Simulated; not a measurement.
# Bands, cutoff and cost in G0W0 for MgIn2S4 (Fd-3m)

How do accuracy and time trade against each other in G0W0 on MgIn2S4 (Fd-3m)?

Main program and level: unnamed code; G0W0 on PBEsol, plane waves, PAW.

## Step 1: The starting structure

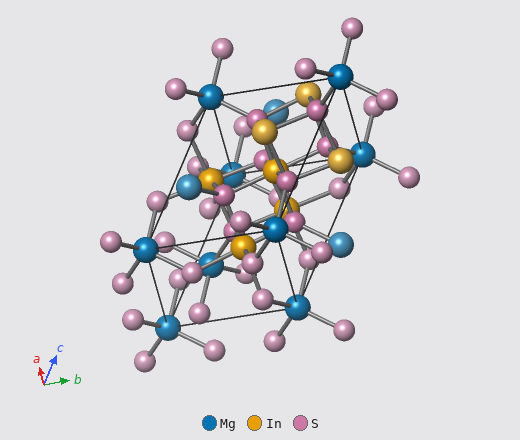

The starting structure, seen from a free direction (magnesium blue, indium orange, sulfur pink). Some periodic images of atoms are drawn too.

Coordinates:

```cif
data_structure
_symmetry_space_group_name_H-M 'Fd-3m:1'
_symmetry_Int_Tables_number 227
_cell_length_a 10.6870
_cell_length_b 10.6870
_cell_length_c 10.6870
_cell_angle_alpha 90.000
_cell_angle_beta 90.000
_cell_angle_gamma 90.000
_cell_volume 1220.58
loop_
_atom_site_label
_atom_site_type_symbol
_atom_site_symmetry_multiplicity
_atom_site_Wyckoff_symbol
_atom_site_fract_x
_atom_site_fract_y
_atom_site_fract_z
_atom_site_occupancy
Mg1 Mg 8 b 0.00000 0.00000 0.50000 1
In1 In 16 c 0.12500 0.12500 0.12500 1
S1 S 32 e 0.38400 0.88400 0.38400 1
```

The cell and positions come from the Crystallography Open Database and are kept as given unless a step says otherwise.

## Step 2: 910 empty bands, screening to 120 eV

Now the one-shot GW correction: screening in the RPA, then the self-energy of the levels asked for. This step takes hard PAW files.

Input file input.yaml:

```yaml
crystal:
  lattice:
    - [0.0, 5.3435, 5.3435]
    - [5.3435, 0.0, 5.3435]
    - [5.3435, 5.3435, 0.0]
  atoms:
    - { symbol: Mg, position: [0.0, 0.0, 0.0] }
    - { symbol: Mg, position: [0.25, 0.25, 0.25] }
    - { symbol: In, position: [0.625, 0.625, 0.625] }
    - { symbol: In, position: [0.125, 0.625, 0.625] }
    - { symbol: In, position: [0.625, 0.625, 0.125] }
    - { symbol: In, position: [0.625, 0.125, 0.625] }
    - { symbol: S, position: [0.384, 0.384, 0.384] }
    - { symbol: S, position: [0.402, 0.866, 0.866] }
    - { symbol: S, position: [0.384, 0.384, 0.848] }
    - { symbol: S, position: [0.866, 0.402, 0.866] }
    - { symbol: S, position: [0.848, 0.384, 0.384] }
    - { symbol: S, position: [0.866, 0.866, 0.866] }
    - { symbol: S, position: [0.384, 0.848, 0.384] }
    - { symbol: S, position: [0.866, 0.866, 0.402] }
kpoints:
  mp_grid: { grid: [2, 2, 2] }
hamiltonian:
  xc: pbesol
  pseudopotentials: { kind: paw, source: dft }
scf:
  occupations: { method: fixed }
gw:
  n_empty_bands: 910
  ecut_chi: 120
  qp_bands: [v2, c2]
  qp_kpoints: band_edges
  screening: { model: contour_deformation }
```

Run with:

```
$ dft run input.yaml --threads 3 --pin off --max-ram 64512MiB --backend cuda --events-out ev --progress --plain --runs-dir out --devices 1 --max-vram 24GiB  # rebuilt from the run's record
```

Numbers of over 12 decimals in the logs are rounded to 6 here.

The log of the run:

```text
GPUs: using 1 of 1 available (devices: 1).
Engine: dft, x86_64-unknown-linux-gnu
Pseudopotentials: kind: paw
Pseudopotential: Mg, paw, valence charge 10, recommended cutoff 620 eV (normal), Mg.paw
Pseudopotential: In, paw, valence charge 21, recommended cutoff 710 eV (normal), In.paw
Pseudopotential: S, paw, valence charge 6, recommended cutoff 510 eV (normal), S.paw
Functional definition: PBEsol
  exchange = pbesol_x
  correlation = pbesol_c
device memory: the entry about to start is reckoned to put 5.6 GiB on a device that reports 65.1 GiB free (of which the cap on the GPU budget leaves the run 24.0 GiB)
GPU FFT provider: cuFFT
GPU libraries: cuBLAS 13.8.2, cuFFT 12.4.0, cuSOLVER 12.3.4
Crystal: 14 atoms, lattice volume = 305.146 Å³
Basis set: ecut = 710 eV, 13323 PW (Γ)
Bands: 92, of which v1, the nominal top of the filled ones, is band 76 counted from 1 (75 counted from 0)
Symmetry: 48 space group operations
Space group: Fd-3m (ITA 227), of the structure as read, at distance tolerance 6.7e-5 Å
k-points: 3 of 8
Non-local potential: Mg, projectors of the file, l = 0: 2, l = 1: 3, l = 2: 1, l = 3: 1
Non-local potential: In, projectors of the file, l = 0: 3, l = 1: 3, l = 2: 2, l = 3: 2
Non-local potential: S, projectors of the file, l = 0: 2, l = 1: 2, l = 2: 2
PAW form: soft (Blöchl's): semilocal exchange-correlation on the pseudo side does not see the compensation charge
PAW frozen core: Mg, regenerated for the run's functional, and the local potential with it (the file was generated under x = pbe(κ = 0.804, μ = 0.219515), c = pbe(β = 0.066725))
PAW frozen core: In, regenerated for the run's functional, and the local potential with it (the file was generated under x = pbe(κ = 0.804, μ = 0.219515), c = pbe(β = 0.066725))
PAW frozen core: S, regenerated for the run's functional, and the local potential with it (the file was generated under x = pbe(κ = 0.804, μ = 0.219515), c = pbe(β = 0.066725))
PAW one-centre angular grid: Mg, 194 points (default); XC on 64 Gauss nodes
PAW one-centre angular grid: In, 590 points (default); XC on 64 Gauss nodes
PAW one-centre angular grid: S, 110 points (default); XC on 64 Gauss nodes
Initial density: superposition of atomic densities (chi_scale 0.1, normalization cell, long waves kept (reshape's long-wave potential 0.00 eV rms))
Initial wavefunctions: pseudopotential atomic-orbital guess
GPU buffer pool allocated for 421875 grid points (all kernels)
GPU transforms: local potential and band sums: pruned to the plane-wave sphere, on 72×72×72
Functional: x = pbesol(κ = 0.804, μ = 0.123457), c = pbesol(β = 0.046)
SCF iter   1: F=—  HF=-46494.306329 eV  |F-HF|=—  |Δ(HF+E_count)|=         —  Δρ=4.06e-2  dr2=3.60e0  ethr=3.10e-3  ⟨swp⟩=5.0  Hψ=876  notcnv=0  defer=33
preconditioner: auto → Resta (q_TF=auto, 2.429 Å⁻¹)  ε∞=3.5  [insulator: Δε(μ)=2.011 eV  Ē_g=13.597 eV  n_scr=64 (ndim 8)  ℏωp=21.7 eV  f_vac=0.007  ε∞_Penn≈3.5]
SCF iter   2: F=—  HF=-46493.458595 eV  |F-HF|=—  |Δ(HF+E_count)|=   8.48e-1  Δρ=1.76e-2  dr2=7.82e-1  ethr=2.37e-3  ⟨swp⟩=3.0  Hψ=537  notcnv=0  defer=40
SCF iter   3: F=—  HF=-46493.343417 eV  |F-HF|=—  |Δ(HF+E_count)|=   1.15e-1  Δρ=5.19e-3  dr2=7.79e-2  ethr=5.15e-4  ⟨swp⟩=2.0  Hψ=304  notcnv=0  defer=41
SCF iter   4: F=—  HF=-46493.350876 eV  |F-HF|=—  |Δ(HF+E_count)|=   7.46e-3  Δρ=8.88e-4  dr2=3.95e-3  ethr=5.13e-5  ⟨swp⟩=2.0  Hψ=313  notcnv=0  defer=41
SCF iter   5: F=—  HF=-46493.353525 eV  |F-HF|=—  |Δ(HF+E_count)|=   2.65e-3  Δρ=4.17e-4  dr2=4.88e-4  ethr=2.60e-6  ⟨swp⟩=2.0  Hψ=347  notcnv=0  defer=41
SCF iter   6: F=—  HF=-46493.353940 eV  |F-HF|=—  |Δ(HF+E_count)|=   4.15e-4  Δρ=1.30e-4  dr2=3.62e-5  ethr=3.21e-7  ⟨swp⟩=2.0  Hψ=401  notcnv=0  defer=41
SCF iter   7: F=—  HF=-46493.353958 eV  |F-HF|=—  |Δ(HF+E_count)|=   1.80e-5  Δρ=2.75e-5  dr2=2.31e-6  ethr=2.38e-8  ⟨swp⟩=2.3  Hψ=421  notcnv=0  defer=34
SCF iter   8: F=—  HF=-46493.353962 eV  |F-HF|=—  |Δ(HF+E_count)|=   3.46e-6  Δρ=9.98e-6  dr2=1.53e-7  ethr=1.52e-9  ⟨swp⟩=2.0  Hψ=457  notcnv=0  defer=36
SCF iter   9: F=-46493.353962 eV  HF=-46493.353962 eV  |F-HF|=3.55e-9  |Δ(HF+E_count)|=   1.21e-7  Δρ=2.81e-6  dr2=9.40e-9  ethr=6.58e-11  ⟨swp⟩=15.3  Hψ=1349  notcnv=0
SCF 1 converged in 9 iterations: F = -46493.353962 eV  dr2 = 9.40e-9
  greatest PAW one-centre occupation: 0.994 electrons in one spin orbital (limit 2), on the In atom at site 5 (counted from 0), in its partial waves of l = 0
device memory: the entry about to start is reckoned to put 6.4 GiB (of the 6.7 GiB reckoned in all, the device holds 0.3 GiB already) on a device that reports 64.8 GiB free (of which the cap on the GPU budget leaves the run 23.7 GiB)
NSCF: frozen V_eff on 3 k-points
the band table was solved once the SCF had ended and its energy, with any forces and stress, was formed, with the checks that follow a solve (1175 applications of the Hamiltonian). They found nothing against the state; the energy, forces and stress were not computed again (output.eigenvalues in the input reference)
device memory: the entry about to start is reckoned to put 10.9 GiB on a device that reports 65.1 GiB free (of which the cap on the GPU budget leaves the run 24.0 GiB)
NSCF: frozen V_eff on 3 k-points
G₀W₀ screening: q 1/3
[... further progress lines ...]
device memory: the entry about to start is reckoned to put 1.6 GiB on a device that reports 65.6 GiB free (of which the cap on the GPU budget leaves the run 24.0 GiB)
NSCF: frozen V_eff on 1 k-points
device memory: the entry about to start is reckoned to put 1.6 GiB on a device that reports 65.6 GiB free (of which the cap on the GPU budget leaves the run 24.0 GiB)
NSCF: frozen V_eff on 1 k-points
SCF converged after 9 iterations
Free energy (F): -46493.353962 eV
Harris-Foulkes:  -46493.353962 eV  (|F-HF|=3.55e-9)
Internal energy: -46493.353962 eV  (E = F + TS)
E sigma→0 (E₀):  -46493.353962 eV
Fermi energy:    6.841746 eV
--- Per-component energies (eV) ---
  E_band       = -3245.883755
  E_kinetic    = 4857.839174
  E_local      = -31530.631076  (includes V_loc(G=0)·N_el)
  E_nonlocal   = 6292.211389
  E_hartree    = 11482.365533
  E_xc         = -1658.733858
  E_vxc        = -2043.756670  (∫ρ·V_xc dr)
  E_paw        = -22586.891092  (= ΣΔE_a)
  E_vpaw       = -3786.274874  (= ΣTr[D̂ρ^β])
  E_aug_tail   = -0.000043  (compensation charges beyond the density's cutoff)
  E_ewald      = -13351.571336
  E_core_change = 2.057347  (= ΣΔE_core)
  E_smearing   = -0.000000  (= −TS)
  E_closure    = -0.000000  (closes the sum)
  Σ components = -46493.353962   (vs F -46493.353962, Δ=0.00e0)
--- Band table (eV) ---
  k-point 0: bands = [... 72 lower, 6.6394, 6.8417, 6.8417, 6.8417, 8.6629, 8.6629, 8.6629, 8.8562, ... 12 higher]
  k-point 1: bands = [... 72 lower, 6.3932, 6.4705, 6.7646, 6.7646, 9.9545, 9.9545, 10.0929, 10.1606, ... 12 higher]
  k-point 2: bands = [... 72 lower, 6.4211, 6.4211, 6.7076, 6.7076, 10.2861, 10.2861, 10.5508, 10.5508, ... 12 higher]
--- G₀W₀: contour deformation, 7 samples at zero and on the imaginary axis and 1 off it, 8 q-points, 910 empty bands' worth ---
  eigenvalues of the whole cell's RPA ε∞ on this k-mesh (on a slab, of 1 + 4πα/V) = 7.4912, 7.4912, 7.4912; static W/v taken at q = 0 is 0.133490
  bands read: the sum over 986 bands ends inside a degenerate multiplet in 1 slot, whose members it reads at an even weight; the widest, k=0: bands 985 to 987 (counted from 1) at 2/3 each
  gw.qp_kpoints: band_edges: 3 of 3 stored k-points solved, in 1 pass; an edge of the gap read off the rows below is read off those points alone
    ik  band        ε_KS         Σx   Σc(E_QP)       V_xc       Z   E_QP_lin       E_QP  E_QP is
     0    75      6.8417   -18.9296     2.1805   -16.1193  0.7504     6.2052     6.2119  root
     0    76      6.8417   -18.9296     2.1805   -16.1193  0.7504     6.2052     6.2119  root
     0    77      8.6629    -8.1463    -3.6695   -12.1495  0.7932     8.9977     8.9966  root
     0    78      8.6629    -8.1463    -3.6695   -12.1495  0.7932     8.9977     8.9966  root
     1    75      6.7646   -18.8394     2.1678   -16.0466  0.7505     6.1330     6.1397  root
     1    76      6.7646   -18.8394     2.1678   -16.0466  0.7505     6.1330     6.1397  root
     1    77      9.9545    -9.6098    -4.0281   -14.1104  0.7813    10.4300    10.4270  root
     1    78      9.9545    -9.6098    -4.0281   -14.1104  0.7813    10.4300    10.4270  root
     2    75      6.7076   -18.6960     2.1711   -15.8975  0.7500     6.0734     6.0802  root
     2    76      6.7076   -18.6960     2.1711   -15.8975  0.7500     6.0734     6.0802  root
     2    77     10.2861    -9.9262    -4.1302   -14.5486  0.7786    10.7813    10.7783  root
     2    78     10.2861    -9.9262    -4.1302   -14.5486  0.7786    10.7813    10.7783  root
```

Run time: 18 s. Hardware: 1 × NVIDIA H100 80GB HBM3 (shared by 3 runs) with 3 threads of AMD EPYC 7R13 (Zen 3), shared host; peak memory 2.6 GiB.

In the SCF lines HF is the Harris–Foulkes energy and dr2 the Hartree energy of the density residual, in eV; the loop may stop once dr2 is under the threshold and the program's other checks hold. Hψ counts applications of the Hamiltonian.

Numbers from this step:

```yaml
bands_summed: 986
rpa_eps_infinity_on_this_mesh_eigenvalues: 7.491, 7.491, 7.491
plane_waves_in_the_screening_matrix: 941
q_points_in_the_mesh: 8
g0w0_gap_on_the_mesh: 2.785 eV
k_of_the_valence_top: 0, 0, 0
k_of_the_conduction_bottom: 0, 0, 0
starting_gap_on_the_mesh: 1.821 eV
z_at_the_valence_top: 0.7504
z_at_the_conduction_bottom: 0.7932
least_direct_g0w0_gap_on_the_computed_points: 2.785 eV
```

The gap on the mesh goes from 1.82 eV to 2.78 eV, a correction of +0.96 eV. Between the two edge states, bare exchange in place of the xc potential would open the gap by 6.81 eV, and correlation takes back 5.85 eV.

## Step 3: 1959 empty bands, screening to 200 eV

Bands and screening cutoff are moved together, since each hides the error of the other.

input.yaml: that of step 2 with these lines changed.

```diff
@@ -28,4 +28,4 @@
 gw:
-  n_empty_bands: 910
-  ecut_chi: 120
+  n_empty_bands: 1959
+  ecut_chi: 200
   qp_bands: [v2, c2]
```

The log of the run:

```text
GPUs: using 1 of 1 available (devices: 1).
[...]
GPU FFT provider: cuFFT
GPU libraries: cuBLAS 13.8.2, cuFFT 12.4.0, cuSOLVER 12.3.4
Crystal: 14 atoms, lattice volume = 305.146 Å³
Basis set: ecut = 710 eV, 13323 PW (Γ)
Bands: 92, of which v1, the nominal top of the filled ones, is band 76 counted from 1 (75 counted from 0)
Symmetry: 48 space group operations
[...]
k-points: 3 of 8
[...]
GPU buffer pool allocated for 421875 grid points (all kernels)
[...]
SCF iter   1: F=—  HF=-46494.306329 eV  |F-HF|=—  |Δ(HF+E_count)|=         —  Δρ=4.06e-2  dr2=3.60e0  ethr=3.10e-3  ⟨swp⟩=5.0  Hψ=876  notcnv=0  defer=33
[...]
SCF iter   9: F=-46493.353962 eV  HF=-46493.353962 eV  |F-HF|=3.55e-9  |Δ(HF+E_count)|=   1.21e-7  Δρ=2.81e-6  dr2=9.40e-9  ethr=6.58e-11  ⟨swp⟩=15.3  Hψ=1349  notcnv=0
SCF 1 converged in 9 iterations: F = -46493.353962 eV  dr2 = 9.40e-9
[...]
NSCF: frozen V_eff on 3 k-points
[...]
G₀W₀ screening: q 1/3
[... further progress lines ...]
[...]
SCF converged after 9 iterations
Free energy (F): -46493.353962 eV
[...]
Internal energy: -46493.353962 eV  (E = F + TS)
E sigma→0 (E₀):  -46493.353962 eV
Fermi energy:    6.841746 eV
[...]
--- Band table (eV) ---
  k-point 0: bands = [... 72 lower, 6.6394, 6.8417, 6.8417, 6.8417, 8.6629, 8.6629, 8.6629, 8.8562, ... 12 higher]
  k-point 1: bands = [... 72 lower, 6.3932, 6.4705, 6.7646, 6.7646, 9.9545, 9.9545, 10.0929, 10.1606, ... 12 higher]
  k-point 2: bands = [... 72 lower, 6.4211, 6.4211, 6.7076, 6.7076, 10.2861, 10.2861, 10.5508, 10.5508, ... 12 higher]
[...]
0    75      6.8417   -18.9296     2.0057   -16.1193  0.7492     6.0257     6.0371  root
     0    76      6.8417   -18.9296     2.0057   -16.1193  0.7492     6.0257     6.0371  root
     0    77      8.6629    -8.1463    -3.7830   -12.1495  0.7925     8.8836     8.8831  root
     0    78      8.6629    -8.1463    -3.7830   -12.1495  0.7925     8.8836     8.8831  root
     1    75      6.7646   -18.8394     1.9939   -16.0466  0.7493     5.9545     5.9658  root
     1    76      6.7646   -18.8394     1.9939   -16.0466  0.7493     5.9545     5.9658  root
     1    77      9.9545    -9.6098    -4.1771   -14.1104  0.7804    10.2794    10.2780  root
     1    78      9.9545    -9.6098    -4.1771   -14.1104  0.7804    10.2794    10.2780  root
     2    75      6.7076   -18.6960     2.0000   -15.8975  0.7488     5.8977     5.9092  root
     2    76      6.7076   -18.6960     2.0000   -15.8975  0.7488     5.8977     5.9092  root
     2    77     10.2861    -9.9262    -4.2882   -14.5486  0.7776    10.6215    10.6202  root
     2    78     10.2861    -9.9262    -4.2882   -14.5486  0.7776    10.6215    10.6202  root
```

The job ended after 34 s (1 × NVIDIA H100 80GB HBM3 (shared by 3 runs) with 3 threads; peak memory 4.6 GiB).

This step gave:

- bands summed: 2035
- RPA ε∞ on this mesh (eigenvalues): 7.488, 7.488, 7.488
- plane waves in the screening matrix: 1917
- q-points in the mesh: 8
- G0W0 gap on the mesh: 2.846 eV
- k of the valence top: 0, 0, 0
- k of the conduction bottom: 0, 0, 0
- starting gap on the mesh: 1.821 eV
- Z at the valence top: 0.7492
- Z at the conduction bottom: 0.7925
- least direct G0W0 gap on the computed points: 2.846 eV

Against the run with 2×2×2 mesh, 910 empty bands, screening to 120 eV, hard PAW files, the gap moves by +0.06 eV.

## Step 4: 3600 empty bands, screening to 300 eV

input.yaml: that of step 3 with these lines changed.

```diff
@@ -28,4 +28,4 @@
 gw:
-  n_empty_bands: 1959
-  ecut_chi: 200
+  n_empty_bands: 3600
+  ecut_chi: 300
   qp_bands: [v2, c2]
```

The log of the run:

```text
GPUs: using 1 of 1 available (devices: 1).
[...]
GPU FFT provider: cuFFT
GPU libraries: cuBLAS 13.8.2, cuFFT 12.4.0, cuSOLVER 12.3.4
Crystal: 14 atoms, lattice volume = 305.146 Å³
Basis set: ecut = 710 eV, 13323 PW (Γ)
Bands: 92, of which v1, the nominal top of the filled ones, is band 76 counted from 1 (75 counted from 0)
Symmetry: 48 space group operations
[...]
k-points: 3 of 8
[...]
1    77      9.9545    -9.6098    -4.2371   -14.1104  0.7801    10.2189    10.2181  root
     1    78      9.9545    -9.6098    -4.2371   -14.1104  0.7801    10.2189    10.2181  root
     2    75      6.7076   -18.6960     1.9291   -15.8975  0.7486     5.8244     5.8383  root
     2    76      6.7076   -18.6960     1.9291   -15.8975  0.7486     5.8244     5.8383  root
     2    77     10.2861    -9.9262    -4.3518   -14.5486  0.7773    10.5574    10.5567  root
     2    78     10.2861    -9.9262    -4.3518   -14.5486  0.7773    10.5574    10.5567  root
[key lines of the parts left out:]
SCF converged after 9 iterations
Free energy (F): -46493.353962 eV
Fermi energy:    6.841746 eV
```

Elapsed: 79 s, on 1 × NVIDIA H100 80GB HBM3 (shared by 3 runs) with 3 threads; peak memory 9.8 GiB.

This step gave:

- bands summed: 3676
- RPA ε∞ on this mesh (eigenvalues): 7.486, 7.486, 7.486
- plane waves in the screening matrix: 3647
- G0W0 gap on the mesh: 2.874 eV
- k of the valence top: 0, 0, 0
- k of the conduction bottom: 0, 0, 0
- starting gap on the mesh: 1.821 eV
- least direct G0W0 gap on the computed points: 2.874 eV

Against the run with 2×2×2 mesh, 1959 empty bands, screening to 200 eV, hard PAW files, the gap moves by +0.03 eV.

(Part 1 of 2 ends here.)

[Paths, hosts, dates, memory and timing lines, banners, echoed tables and standing remarks are left out of the program output.]

[Logs are printed without paths, hosts, clocks, repeated set-up lines and the standing remarks that a program may print on its own settings, such as how far it seeks lower states.]

[Runs of the session that timed out or met a known fault of the program may be left out.]

[Cells called generated may have been cut or substituted from an entry of the Crystallography Open Database or the Materials Project.]

[Hosts, paths, dates, database ids (printed as entryN), source tags and the programs' standing remarks are cut or masked in the printed files.]
